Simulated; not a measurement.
# SiH+ (triplet): correlated methods under varied settings at distance Si1–H2 = 3.364 Å

Aim: run SiH+ (triplet) at one geometry under a spread of methods and options, and see what each costs and gives.

The runs use an electronic-structure code, Gaussian basis; the settings change from run to run.

17 further runs of the same task are left out: 2 for a known fault of the program, 12 that didn't finish, 3 set aside as unsound or not needed.

## Step 1: The system

The geometry derives from a PBE0/def2-TZVP stationary point (not a proven minimum). One bond is set to the value named and the two fragments are kept rigid.

2 atoms, charge 1, spin multiplicity 3.

Atoms are counted from 1 here; the program's logs count them from 0.

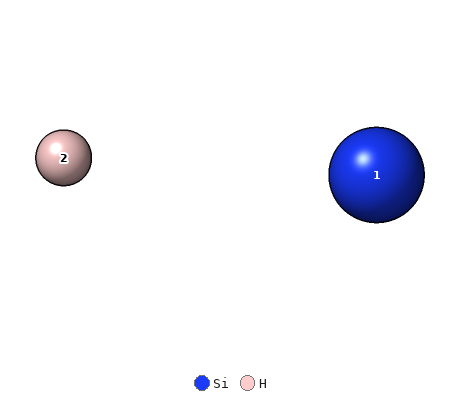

The structure; silicon blue, hydrogen pink; atoms are numbered from 1 in the order of the file.

## Step 2: CCSDT(Q) on ROHF/cc-pVDZ

Input file in.yaml:

```yaml
crystal:
  periodic: [false, false, false]
  atoms:
    - {symbol: Si, position_ang: [0.000000, 0.000000, 0.000000]}
    - {symbol: H, position_ang: [0.000000, 0.000000, 3.364000]}
basis:
  gaussian: {orbitals: cc-pVDZ}
total_charge: 1
magnetization: {spin_polarized: false, initial_magnetization: 2}
correlation: {method: ccsdt_q, electrons: outside_noble_gas}
scf: {lower_state_search: full}
output: {forces: true}
```

The run is started by

```
$ dft run in.yaml --threads 1 --pin off --events-out ev --progress --plain --max-ram 2393MiB
```

What it wrote, shortened:

```text
Functional definition: HF
  name "HF"
  cite "Fock, Z. Phys. 61, 126 (1930) doi:10.1007/BF01340294"
  parent pbe
[...]
382 factors; integrals over basis functions are off by at most 1.7e-7 eV
[...]
mean field -7865.87119675 eV, -289.0654348017 hartree, gradient 4.1e-6 eV, S^2 2.000000; 12 other end points of the search recorded, 0 dependent functions left out
[...]
determinant -7865.87119675 eV, -289.0654348017 hartree, with singles and doubles -7867.43662394 eV, -289.1229631896 hartree
determinant -7865.77565398 eV, -289.0619236694 hartree, with singles and doubles -7867.34365233 eV, -289.1195465461 hartree
determinant -7865.87119675 eV, -289.0654348017 hartree, with singles and doubles -7867.43561450 eV, -289.1229260937 hartree
determinant -7865.77565398 eV, -289.0619236694 hartree, with singles and doubles -7867.34256271 eV, -289.1195065035 hartree
5 core orbitals not correlated: weight in the atoms' cores, before any rotation towards them, 1.000 or more for the frozen orbitals, at most 0.000 for the correlated occupied ones
reference -7865.87119675 eV, -289.0654348017 hartree; 3, 1 occupied and 15, 17 virtual orbitals, 382 factors
second order -0.99343284 eV of doubles, -0.06915167 eV of singles
cycle   1  -1.39194988 eV  change   -3.3e-1 eV  update   5.8e-2
[...]
cycle  17  -1.59461391 eV  change    1.4e-8 eV  update   2.7e-8
perturbative correction -0.00002513 eV, -0.0000009237 hartree
[...]
Total energy: -7867.46583580 eV, -289.1240367058 hartree
Atom 0 at     0.000000     0.000000     0.000000 Å, force     0.000000    -0.000000     0.071622 eV/Å
Atom 1 at     0.000000     0.000000     3.364000 Å, force    -0.000000     0.000000    -0.071622 eV/Å
Dipole moment:    -0.000000     0.000000    -0.164296 e Å
```

It took 4.2 s on 1 thread of Intel Xeon Platinum 8259CL at 2.50GHz, shared host.

From the report: correlation -1.5946 eV; T1 0.022; largest double amplitude 0.11.

## Step 3: CCSD/def2-mTZVP

Input file in.yaml:

```yaml
crystal:
  periodic: [false, false, false]
  atoms:
    - {symbol: Si, position_ang: [0.000000, 0.000000, 0.000000]}
    - {symbol: H, position_ang: [0.000000, 0.000000, 3.364000]}
basis:
  gaussian: {orbitals: def2-mTZVP}
total_charge: 1
magnetization: {spin_polarized: false, initial_magnetization: 2}
hamiltonian: {xc: {name: PBE0}, pseudopotentials: {relativity: none}}
correlation: {method: ccsd, electrons: outside_noble_gas}
scf: {lower_state_search: off}
```

The command is unchanged.

What it wrote, shortened:

```text
Functional definition: PBE0
  name "PBE0"
  cite "Adamo & Barone, J. Chem. Phys. 110, 6158 (1999) doi:10.1063/1.478522"
  cite "Perdew, Burke & Ernzerhof, Phys. Rev. Lett. 77, 3865 (1996) doi:10.1103/PhysRevLett.77.3865"
  parent pbe
[...]
218 factors; integrals over basis functions are off by at most 3.8e-4 eV
[...]
mean field -7876.33464378 eV, -289.4499593874 hartree, gradient 6.6e-6 eV, S^2 2.000000; 0 other end points of the search recorded, 0 dependent functions left out
5 core orbitals not correlated: weight in the atoms' cores, before any rotation towards them, 1.000 or more for the frozen orbitals, at most 0.000 for the correlated occupied ones
reference -7865.66735471 eV, -289.0579437447 hartree; 3, 1 occupied and 17, 19 virtual orbitals, 218 factors
second order -0.99271428 eV of doubles, -0.15593791 eV of singles
cycle   1  -1.44284517 eV  change   -2.9e-1 eV  update   5.7e-2
[...]
cycle  10  -1.61452570 eV  change   -2.8e-6 eV  update   2.7e-6
Total energy: -7867.28188041 eV, -289.1172764699 hartree
Checks for a lower state left out: stability, starts, cluster_reference, orbital_swaps, neighbouring_geometries, increment
```

Wall time 0.54 s (1 thread of Intel Xeon Platinum 8259CL at 2.50GHz, shared host).

From the report: correlation -1.6145 eV; T1 0.053; largest double amplitude 0.11. The orbitals are Kohn-Sham ones, so correlation energy and T1 don't compare with those on Hartree-Fock orbitals.

## Step 4: HF/6-31G

Input file in.yaml:

```yaml
crystal:
  periodic: [false, false, false]
  atoms:
    - {symbol: Si, position_ang: [0.000000, 0.000000, 0.000000]}
    - {symbol: H, position_ang: [0.000000, 0.000000, 3.364000]}
basis:
  gaussian: {orbitals: 6-31G}
total_charge: 1
magnetization: {spin_polarized: true, initial_magnetization: 2}
hamiltonian: {xc: hf}
output: {forces: true, orbitals: {seedname: orbitals}}
```

Same command.

What it wrote, shortened:

```text
Functional definition: HF
  name "HF"
  cite "Fock, Z. Phys. 61, 126 (1930) doi:10.1007/BF01340294"
  parent pbe
[...]
173 factors; integrals over basis functions are off by at most 2.4e-4 eV
[...]
mean field -7865.35819246 eV, -289.0465822416 hartree, gradient 2.3e-6 eV, S^2 2.000136; 3 other end points of the search recorded, 0 dependent functions left out
[...]
reference -7865.35819246 eV, -289.0465822416 hartree; 8, 6 occupied and 7, 9 virtual orbitals, 173 factors
Total energy: -7865.35819246 eV, -289.0465822416 hartree
Atom 0 at     0.000000     0.000000     0.000000 Å, force    -0.000000    -0.000000     0.046993 eV/Å
Atom 1 at     0.000000     0.000000     3.364000 Å, force    -0.000000     0.000000    -0.046993 eV/Å
Dipole moment:     0.000000    -0.000000    -0.176650 e Å
```

Run time: 0.21 s. Hardware: 1 thread of Intel Xeon Platinum 8259CL at 2.50GHz, shared host.

From the report: ⟨S²⟩ of the determinant 2.000 (pure triplet: 2.00).

## Step 5: CCSDT(Q) on UHF/def2-SVP

Input file in.yaml:

```yaml
crystal:
  periodic: [false, false, false]
  atoms:
    - {symbol: Si, position_ang: [0.000000, 0.000000, 0.000000]}
    - {symbol: H, position_ang: [0.000000, 0.000000, 3.364000]}
basis:
  gaussian: {orbitals: def2-SVP}
total_charge: 1
magnetization: {spin_polarized: true, initial_magnetization: 2}
correlation: {method: ccsdt_q, electrons: all, diis_vectors: 2}
```

The command is unchanged.

What it wrote, shortened:

```text
Functional definition: HF
  name "HF"
  cite "Fock, Z. Phys. 61, 126 (1930) doi:10.1007/BF01340294"
  parent pbe
[...]
302 factors; integrals over basis functions are off by at most 2.4e-7 eV
[...]
mean field -7863.34401940 eV, -288.9725627471 hartree, gradient 1.1e-6 eV, S^2 2.010928; 8 other end points of the search recorded, 0 dependent functions left out
determinant -7863.34401940 eV, -288.9725627471 hartree, with singles and doubles -7864.98521087 eV, -289.0328754209 hartree
determinant -7863.25092164 eV, -288.9691414672 hartree, with singles and doubles -7864.89437579 eV, -289.0295372935 hartree
determinant -7863.34401940 eV, -288.9725627471 hartree, with singles and doubles -7864.98537370 eV, -289.0328814051 hartree
determinant -7863.25092164 eV, -288.9691414672 hartree, with singles and doubles -7864.89471284 eV, -289.0295496799 hartree
reference -7863.34401940 eV, -288.9725627471 hartree; 8, 6 occupied and 15, 17 virtual orbitals, 302 factors
second order -1.16638103 eV of doubles, -0.00000000 eV of singles
cycle   1  -1.46542740 eV  change   -3.0e-1 eV  update   5.6e-2
[...]
cycle  15  -1.67364257 eV  change    9.0e-7 eV  update   1.2e-6
perturbative correction -0.00014807 eV, -0.0000054413 hartree
Total energy: -7865.01781004 eV, -289.0340734183 hartree
```

It took 8.5 s on 1 thread of Intel Xeon Platinum 8259CL at 2.50GHz, shared host.

From the report: ⟨S²⟩ of the determinant 2.011 (pure triplet: 2.00); correlation -1.6738 eV; T1 0.005; largest double amplitude 0.11.

## Step 6: NEVPT4(SD)(6,6)/STO-3G

Input file in.yaml:

```yaml
crystal:
  periodic: [false, false, false]
  atoms:
    - {symbol: Si, position_ang: [0.000000, 0.000000, 0.000000]}
    - {symbol: H, position_ang: [0.000000, 0.000000, 3.364000]}
basis:
  gaussian: {orbitals: STO-3G}
total_charge: 1
magnetization: {spin_polarized: false, initial_magnetization: 2}
hamiltonian: {pseudopotentials: {relativity: none}}
correlation: {method: fic_nevpt4_sd, electrons: all, active_space: {window: {electrons: 6, orbitals: 6}}}
```

Launched as before.

What it wrote, shortened:

```text
Functional definition: HF
  name "HF"
  cite "Fock, Z. Phys. 61, 126 (1930) doi:10.1007/BF01340294"
  parent pbe
[...]
101 factors; integrals over basis functions are off by at most 7.2e-6 eV
[...]
mean field -7776.92129716 eV, -285.7965862840 hartree, gradient 7.3e-7 eV, S^2 2.000000; 9 other end points of the search recorded, 0 dependent functions left out
reference -7776.92129716 eV, -285.7965862840 hartree; 8, 6 occupied and 2, 4 virtual orbitals, 101 factors
state -7777.65977463 eV, -285.8237248305 hartree
state -7777.65977463 eV, -285.8237248305 hartree; corrected -7777.71038586 eV, -285.8255847591 hartree
WARN: 1 active orbitals are nearly empty or full. The corrections depend on them more than the energy does, and are more stable in an active space without them
Total energy: -7777.71038586 eV, -285.8255847591 hartree
```

Wall time 1.2 s (1 thread of Intel Xeon Platinum 8259CL at 2.50GHz, shared host).

From the report: 104 determinants; active occupations 2.00, 1.93, 1.00, 1.00, 0.03, 0.03. The report marks this result as in doubt.

## Step 7: BCCD(T) on ROHF/def2-mTZVP

Input file in.yaml:

```yaml
crystal:
  periodic: [false, false, false]
  atoms:
    - {symbol: Si, position_ang: [0.000000, 0.000000, 0.000000]}
    - {symbol: H, position_ang: [0.000000, 0.000000, 3.364000]}
basis:
  gaussian: {orbitals: def2-mTZVP}
total_charge: 1
magnetization: {spin_polarized: false, initial_magnetization: 2}
correlation: {method: bccd_t, electrons: outside_noble_gas}
scf: {lower_state_search: full}
output: {forces: true}
```

Launched as before.

What it wrote, shortened:

```text
Functional definition: HF
  name "HF"
  cite "Fock, Z. Phys. 61, 126 (1930) doi:10.1007/BF01340294"
  parent pbe
[...]
218 factors; integrals over basis functions are off by at most 3.8e-4 eV
[...]
mean field -7865.87450003 eV, -289.0655561948 hartree, gradient 2.0e-6 eV, S^2 2.000000; 12 other end points of the search recorded, 0 dependent functions left out
[...]
determinant -7865.87450003 eV, -289.0655561948 hartree, with singles and doubles -7867.33430257 eV, -289.1192029489 hartree
determinant -7865.78398366 eV, -289.0622297796 hartree, with singles and doubles -7867.24843846 eV, -289.1160475009 hartree
determinant -7865.87450003 eV, -289.0655561948 hartree, with singles and doubles -7867.32913782 eV, -289.1190131475 hartree
determinant -7865.78398366 eV, -289.0622297796 hartree, with singles and doubles -7867.24308265 eV, -289.1158506784 hartree
5 core orbitals not correlated: weight in the atoms' cores, before any rotation towards them, 1.000 or more for the frozen orbitals, at most 0.000 for the correlated occupied ones
reference -7865.87450003 eV, -289.0655561948 hartree; 3, 1 occupied and 17, 19 virtual orbitals, 218 factors
second order -0.95809781 eV of doubles, -0.05327541 eV of singles
cycle   1  -1.45635582 eV  change   -1.7e-3 eV  update   1.1e-3
[...]
cycle  11  -1.45553258 eV  change    7.3e-8 eV  update   3.7e-8
perturbative correction -0.01617090 eV, -0.0005942695 hartree
[...]
Total energy: -7867.34620351 eV, -289.1196403002 hartree
Atom 0 at     0.000000     0.000000     0.000000 Å, force     0.000000    -0.000000     0.039058 eV/Å
Atom 1 at     0.000000     0.000000     3.364000 Å, force    -0.000000    -0.000000    -0.039058 eV/Å
Dipole moment:    -0.000000     0.000000    -0.181770 e Å
```

Wall time 1.4 s (1 thread of Intel Xeon Platinum 8259CL at 2.50GHz, shared host).

From the report: correlation -1.4717 eV; largest double amplitude 0.11.

## Step 8: BCCD(T) on ROHF/pcseg-2

Edit in.yaml of step 7 so:

```diff
@@ -6,3 +6,3 @@
 basis:
-  gaussian: {orbitals: def2-mTZVP}
+  gaussian: {orbitals: pcseg-2}
 total_charge: 1
@@ -10,3 +10 @@
 correlation: {method: bccd_t, electrons: outside_noble_gas}
-scf: {lower_state_search: full}
-output: {forces: true}
```

Same command.

What it wrote, shortened:

```text
Functional definition: HF
  name "HF"
  cite "Fock, Z. Phys. 61, 126 (1930) doi:10.1007/BF01340294"
  parent pbe
[...]
282 factors; integrals over basis functions are off by at most 5.6e-4 eV
[...]
mean field -7865.85091360 eV, -289.0646894097 hartree, gradient 2.7e-6 eV, S^2 2.000000; 7 other end points of the search recorded, 0 dependent functions left out
[...]
determinant -7865.85091360 eV, -289.0646894097 hartree, with singles and doubles -7867.53320010 eV, -289.1265122982 hartree
determinant -7865.75227901 eV, -289.0610646551 hartree, with singles and doubles -7867.43992839 eV, -289.1230846260 hartree
determinant -7865.85091360 eV, -289.0646894097 hartree, with singles and doubles -7867.47692190 eV, -289.1244441123 hartree
determinant -7865.75227901 eV, -289.0610646551 hartree, with singles and doubles -7867.38337508 eV, -289.1210063300 hartree
[...]
5 core orbitals not correlated: weight in the atoms' cores, before any rotation towards them, 1.000 or more for the frozen orbitals, at most 0.000 for the correlated occupied ones
reference -7865.85091360 eV, -289.0646894097 hartree; 3, 1 occupied and 40, 42 virtual orbitals, 282 factors
second order -1.12850627 eV of doubles, -0.06539249 eV of singles
cycle   1  -1.62855989 eV  change   -2.6e-3 eV  update   1.4e-3
[...]
cycle   7  -1.62767779 eV  change   -1.5e-6 eV  update   2.6e-6
perturbative correction -0.02678784 eV, -0.0009844350 hartree
Total energy: -7867.50537924 eV, -289.1254899003 hartree
```

It took 2.7 s on 1 thread of Intel Xeon Platinum 8259CL at 2.50GHz, shared host.

From the report: correlation -1.6545 eV; largest double amplitude 0.10.

## Step 9: MRCISD+Q(relaxed)(2,8)/6-31G

Input file in.yaml:

```yaml
crystal:
  periodic: [false, false, false]
  atoms:
    - {symbol: Si, position_ang: [0.000000, 0.000000, 0.000000]}
    - {symbol: H, position_ang: [0.000000, 0.000000, 3.364000]}
basis:
  gaussian: {orbitals: 6-31G}
total_charge: 1
magnetization: {spin_polarized: false, initial_magnetization: 2}
correlation: {method: fic_mrcisd_q_relaxed, electrons: all, active_space: {window: {electrons: 2, orbitals: 8}, states: [{multiplicity: 3, weights: [1, 0.5, 1]}]}}
```

Launched as before.

What it wrote, shortened:

```text
Functional definition: HF
  name "HF"
  cite "Fock, Z. Phys. 61, 126 (1930) doi:10.1007/BF01340294"
  parent pbe
[...]
278 factors; integrals over basis functions are off by at most 4.6e-8 eV
[...]
mean field -7865.35755605 eV, -289.0465588541 hartree, gradient 3.1e-6 eV, S^2 2.000000; 9 other end points of the search recorded, 0 dependent functions left out
reference -7865.35755605 eV, -289.0465588541 hartree; 8, 6 occupied and 7, 9 virtual orbitals, 278 factors
state -7865.35844505 eV, -289.0465915242 hartree
state -7865.35814041 eV, -289.0465803288 hartree
state -7865.26158678 eV, -289.0430320483 hartree
contracted CI cycle   1: correlation 0.00000000 eV, 0.0000000000 hartree, residual 6.59e0 eV
contracted CI cycle   2: correlation -0.79510248 eV, -0.0292194773 hartree, residual 3.73e0 eV
contracted CI cycle   3: correlation -0.91332017 eV, -0.0335638970 hartree, residual 6.34e-1 eV
[...]
contracted CI cycle   8: correlation -0.91966084 eV, -0.0337969124 hartree, residual 1.45e-3 eV
state -7865.35814041 eV, -289.0465803288 hartree; corrected -7866.31469749 eV, -289.0817331530 hartree
contracted CI cycle   1: correlation 0.00000000 eV, 0.0000000000 hartree, residual 6.58e0 eV
contracted CI cycle   2: correlation -0.79538221 eV, -0.0292297572 hartree, residual 3.75e0 eV
contracted CI cycle   3: correlation -0.91386551 eV, -0.0335839381 hartree, residual 6.34e-1 eV
contracted CI cycle   4: correlation -0.91961641 eV, -0.0337952796 hartree, residual 1.34e-1 eV
contracted CI cycle   5: correlation -0.91989610 eV, -0.0338055581 hartree, residual 2.70e-2 eV
contracted CI cycle   6: correlation -0.91990728 eV, -0.0338059689 hartree, residual 5.31e-3 eV
contracted CI cycle   7: correlation -0.91990792 eV, -0.0338059924 hartree, residual 1.80e-3 eV
state -7865.26158678 eV, -289.0430320483 hartree; corrected -7866.21850803 eV, -289.0781982558 hartree
WARN: 4 active orbitals are nearly empty or full. The corrections depend on them more than the energy does, and are more stable in an active space without them
Total energy: -7866.27621780 eV, -289.0803190505 hartree
```

Run time: 3.8 s. Hardware: 1 thread of Intel Xeon Platinum 8259CL at 2.50GHz, shared host.

From the report: 32 determinants; active occupations (of the averaged states) 1.00, 0.40, 0.40, 0.20, 0.00, 0.00, 0.00, 0.00. The report marks this result as in doubt.

## Step 10: MP2 on ROHF/def2-TZVP

Input file in.yaml:

```yaml
crystal:
  periodic: [false, false, false]
  atoms:
    - {symbol: Si, position_ang: [0.000000, 0.000000, 0.000000]}
    - {symbol: H, position_ang: [0.000000, 0.000000, 3.364000]}
basis:
  gaussian: {orbitals: def2-TZVP}
total_charge: 1
magnetization: {spin_polarized: false, initial_magnetization: 2}
correlation: {method: mp2, electrons: all}
output: {forces: true}
```

Launched as before.

What it wrote, shortened:

```text
Functional definition: HF
  name "HF"
  cite "Fock, Z. Phys. 61, 126 (1930) doi:10.1007/BF01340294"
  parent pbe
[...]
264 factors; integrals over basis functions are off by at most 4.7e-4 eV
[...]
mean field -7865.89456246 eV, -289.0662934757 hartree, gradient 3.7e-6 eV, S^2 2.000000; 8 other end points of the search recorded, 0 dependent functions left out
[...]
reference -7865.89456246 eV, -289.0662934757 hartree; 8, 6 occupied and 35, 37 virtual orbitals, 264 factors
second order -3.97586388 eV of doubles, -0.07486893 eV of singles
[...]
Total energy: -7869.94529527 eV, -289.2151551606 hartree
Atom 0 at     0.000000     0.000000     0.000000 Å, force    -0.000000    -0.000000     0.091975 eV/Å
Atom 1 at     0.000000     0.000000     3.364000 Å, force     0.000000     0.000000    -0.091975 eV/Å
Dipole moment:    -0.000000    -0.000000    -0.157556 e Å
```

It took 1.1 s on 1 thread of Intel Xeon Platinum 8259CL at 2.50GHz, shared host.

## Step 11: All runs side by side

 † marks a result that the program doubts.

```tsv
level	correlated	functions	energy (eV)	time
CCSDT(Q) on ROHF/cc-pVDZ	outside noble gas	23	-7867.4658	4.2 s
CCSD/def2-mTZVP (on PBE0 orbitals)	outside noble gas	25	-7867.2819	0.54 s
HF/6-31G		15	-7865.3582	0.21 s
CCSDT(Q) on UHF/def2-SVP	all	23	-7865.0178	8.5 s
NEVPT4(SD)(6,6)/STO-3G †	all	10	-7777.7104	1.2 s
BCCD(T) on ROHF/def2-mTZVP	outside noble gas	25	-7867.3462	1.4 s
BCCD(T) on ROHF/pcseg-2	outside noble gas	48	-7867.5054	2.7 s
MRCISD+Q(relaxed)(2,8)/6-31G (mean of several states) †	all	15	-7866.2762	3.8 s
MP2 on ROHF/def2-TZVP	all	43	-7869.9453	1.1 s
```

## Step 12: What came out

| quantity | value |
| --- | --- |
| runs | 9 |
| quickest | HF/6-31G, 0.21 s |
| slowest | CCSDT(Q) on UHF/def2-SVP, 8.5 s |

In words: Total energies in different bases, with other cores or another treatment of relativity can't be set against each other. CCSDT(Q) on UHF/def2-SVP took 40 times as long as HF/6-31G; the jobs differ in more than the method.
